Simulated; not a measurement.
# AlH3 (R-3c): Al_H, q = +2, part 2 of 2

Aim: the structure, spin and electronic states of Al_H in AlH3 (R-3c) with charge +2. The model is a cell of 64 host atoms with 1 H taken out and 1 Al put in.

Plane-wave PAW DFT, r2SCAN; relaxation and single points of a defect supercell at fixed charge in a uniform background.

So far: Set-up; Relaxing the atoms, r2SCAN.

**3. Single point**

Level of this step: plane-wave PAW DFT, r2SCAN; single point of a charged defect supercell on the structure relaxed with r2SCAN.

The relaxed structure is kept and the sampling changed to a 2×2×2 shifted mesh. This run also reports how far each state near the gap is spread.

The sampling is now a 2×2×2 shifted mesh.

Input file qp2.point/input.yaml:

```yaml
crystal:
  checkpoint: "../qp2.relax.run"
  host: checkpoint
total_charge: 2
basis:
  ecutwfc: 500
  xc_grid: 2
hamiltonian:
  xc: r2scan
kpoints:
  mp_grid: { grid: [2, 2, 2], shift: [0.5, 0.5, 0.5] }
scf:
  occupations: { method: fermi_dirac, width: 0.01 }
  max_iter: 100
output:
  forces: true
  eigenvalues: true
  charged_corrections:
    epsilon: [4.62, 4.62, 4.82]
    static_epsilon: [11.29, 11.29, 13.67]
    defect_position: [0.375, 0.55869, 0.69131]
  eigenstates: { localisation: true }
  populations: true
checkpoint:
  read: "../qp2.relax.run"
  write: "../qp2.point.run"
  compress: false
  write_wavefunctions: false
  write_every: 100000
```

Command:

```
dft run input.yaml --threads 2 --pin off --max-ram 3768MiB --backend cpu --events-out ev --progress --plain --runs-dir out
```

Numbers of over 12 decimals in the logs are rounded to 6 here.

Output:

```text
[...]
crystal.checkpoint: the structure is that of <dir>, a `relax` run, at its step 15: its result, under r2scan at a charge of 2 e; 64 atoms read, 0 with a starting moment; crystal.structure_sha256 for this input is
[...]
Crystal: 64 atoms, lattice volume = 533.723 Å³
Basis set: ecut = 500 eV, 13541 PW (Γ), exchange–correlation on 144×144×144 points (8 copies of the dense FFT grid, shifted against one another)
Bands: 112, of which v1, the nominal top of the filled ones, is band 48 counted from 1 (47 counted from 0)
Symmetry: 1 space group operations
[...]
k-points: 4 of 8 (time reversal used)
[...]
SCF iter   6: F=-9946.305090 eV  HF=-9946.305090 eV  |F-HF|=5.51e-10  |Δ(HF+E_count)|=   4.04e-8  Δρ=8.90e-7  dr2=6.80e-9  dr2_τ=1.17e-10  ethr=9.78e-11  ⟨swp⟩=2.0  Hψ=1041  notcnv=0
SCF 1 converged in 6 iterations: F = -9946.305090 eV  dr2 = 6.80e-9
[...]
SCF converged after 6 iterations
Free energy (F): -9946.305090 eV
[...]
Internal energy: -9946.305090 eV  (E = F + TS)
E sigma→0 (E₀):  -9946.305090 eV
Fermi energy:    3.536922 eV
[...]
--- Forces (eV/Å), atoms counted from 1 ---
  atom   1  Al     0.00268228    -0.01072881     0.00312153
  atom   2  Al    -0.02692647    -0.00211185    -0.00747671
  [... 10 atoms left out ...]
  atom  13  H     -0.07801186    -0.06006260    -0.04701737
  [... 9 atoms left out ...]
  atom  23  H      0.02469389     0.09146216    -0.07798570
  [... 1 atom left out ...]
  atom  25  Al    -0.03725722     0.03395195     0.01642560
  [... 2 atoms left out ...]
  atom  28  Al     0.03148096     0.01837550     0.16408579
  atom  29  H     -0.08520977     0.03115012     0.09795368
  [... 1 atom left out ...]
  atom  31  H      0.03413574     0.07561051     0.01121748
  atom  32  H      0.07571410    -0.02644626    -0.02088982
  [... 10 atoms left out ...]
  atom  43  H     -0.02116500    -0.06742155    -0.00520987
  [... 12 atoms left out ...]
  atom  56  H      0.08491697     0.04854506     0.03253734
  [... 1 atom left out ...]
  atom  58  Al    -0.01434690     0.06084497    -0.03056232
  [... 6 atoms left out ...]
  max |Σ_I F_I| component: 3.95e-4 eV/Å
[...]
F Makov-Payne    = n/a  (the rows are of the electrons' constant alone; dft place-levels tells what screens the charge)
[...]
--- Band table (eV) ---
[...]
[... further k-points left out ...]
--- Löwdin populations: 64 sites ---
  site symbol       q [e]
     0     Al      2.1400
     1     Al      2.1401
  [... 10 atoms left out ...]
    12      H      1.2307
  [... 9 atoms left out ...]
    22      H      1.2337
  [... 1 atom left out ...]
    24     Al      2.2675
  [... 2 atoms left out ...]
    27     Al      2.4786
    28      H      1.2258
  [... 1 atom left out ...]
    30      H      1.1856
    31      H      1.2293
  [... 10 atoms left out ...]
    42      H      1.2245
  [... 12 atoms left out ...]
    55      H      1.2385
  [... 1 atom left out ...]
    57     Al      2.3001
  [... 6 atoms left out ...]
  spilling = 0.009807 (of n_electrons = 96.000000)
```

The job ended after 60 s (2 threads of Intel Xeon Platinum 8259CL at 2.50GHz (Skylake/Cascade Lake), shared host; peak memory 1.4 GiB; 1.9 min of CPU time).

Under r2SCAN at a 2×2×2 shifted mesh the largest force component on this structure is 0.16 eV/Å, so it isn't at rest in these settings.

From eigenstates.tsv, first k-point; energies on the run's zero. The participation number counts the atoms that a state is spread over, of 64; bands count from 0.

```csv
spin,band,energy (eV),occupation,participation,largest share on,share
both,42,0.616,2.00,37.9,H32,0.06
both,43,0.674,2.00,32.5,H24,0.08
both,44,0.780,2.00,27.7,H36,0.10
both,45,1.051,2.00,28.3,H53,0.08
both,46,1.099,2.00,26.1,H14,0.07
both,47,2.317,2.00,12.5,Al28,0.21
both,48,4.669,0.00,44.8,Al25,0.04
both,49,5.209,0.00,41.9,Al28,0.07
both,50,5.490,0.00,53.9,Al58,0.04
both,51,5.605,0.00,57.3,Al41,0.03
both,52,5.851,0.00,51.7,H5,0.04
```

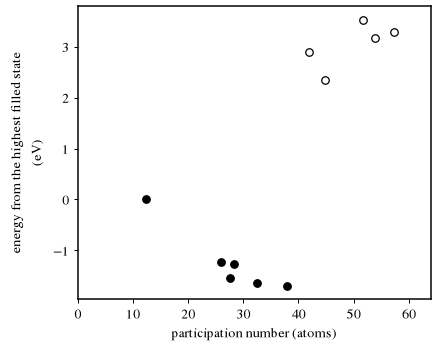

States next to the filling edge at the first k-point: energy against spread. Filled marks are occupied, open marks empty.

Under r2SCAN at the first k-point of a 2×2×2 shifted mesh, the highest filled state is spread over 12 of 64 atoms, and the lowest empty one, 2.35 eV above it, is spread over 45 of 64 atoms.

Löwdin populations of the atoms near the centre, and their excess over far atoms of the same element, which can also hold differences between inequivalent host sites (the log counts sites from 0):

```csv
atom,distance from the centre (Å),electrons,excess
Al28,1.54,2.479,0.335
Al58,1.65,2.300,0.156
Al25,1.75,2.268,0.124
H23,2.34,1.234,-0.003
H29,2.37,1.226,-0.011
H56,2.38,1.239,0.001
H31,2.39,1.186,-0.052
H32,2.44,1.229,-0.008
```

From the caveats of place-levels on the r2SCAN run of this state at a 2×2×2 shifted mesh, each cut to its opening words:

- charge +2: how wide its charge is, is not read beside other atoms or cores, and a band state would take no correction
- charge +2: its alignment with the host at atomic sites is doubtful: the cell is too small to show whether the defect's potential has decayed: take a larger one
- charge +2: its alignment with the host at atomic sites is doubtful: the bonds of the host's hydrogens, which are not read, differ in the charged cell from the host's by [...]
- charge +2: the host's ions (past the first shell or, of a walk that freed a part, those that it held) aren't shown at rest: they stand up to 0.269 Å off their sites, 0.42 [...]
- charge +2: its sublattices stand up to 0.0367 Å off the host's, which by the two runs' forces adds about +0.07 eV to its energy against the host's, and moves the band [...]

**4. Summary of results**

```
charge                                                                 : +2
total moment                                                           : none, the run has no spin polarisation
energy gained in the first finished relaxation of this state as set up : 16.11 eV, from the randomly displaced start
largest displacement from the ideal sites                              : 1.53 Å
neighbours of Al28                                                     : H 1.75, H 1.76, H 1.81, H 1.84, H 1.94, Al 2.58 Å
correction by place-levels, image charge and alignment (r2SCAN)        : 1.39 eV
move of Al28 off its site                                              : 1.53 Å
highest filled state at the first k-point                              : spread over 12 of 64 atoms
lowest empty state at the first k-point                                : 2.35 eV above it, spread over 45 of 64 atoms
```

In words: At charge +2 the cell relaxes by 16.11 eV from its start (a figure that depends in part on that start) in its first finished relaxation; after the last one (r2SCAN) atoms stand up to 1.53 Å from the ideal sites; at the first k-point the highest filled state is spread over 12 of 64 atoms and the lowest empty one lies 2.35 eV above it. place-levels (r2SCAN) holds charge +2 at 0 μB, and puts (+2/+1) at 3.08 eV (with band filling) (no change of the lowest state) above the valence top, with a gap of 3.04 eV. The energy fell by 16.107 eV from the randomly displaced start; against the sites as typed, Al28 ends farthest off, by 1.53 Å, once the mean shift is taken out. Al28 ends 1.54 Å from where it was put, so the defect's name tells the start alone. Keep in mind: the images are only 8.9 Å apart; r2SCAN makes the gap too small and tends to spread out bound carriers; force components of up to 0.16 eV/Å remain in a run at the final settings.

[Logs are printed without paths, hosts, clocks, repeated set-up lines and the standing remarks that a program may print on its own settings, such as how far it seeks lower states.]

[Hosts, paths, dates, database ids (printed as entryN), source tags and the programs' standing remarks are cut or masked in the printed files.]

[A defect's name tells the site on which it was built; relaxed atoms can leave that site.]

[For some hosts the program warned that the k-mesh of the response run may be too coarse for force constants and the static dielectric constant; such warnings are not shown here.]
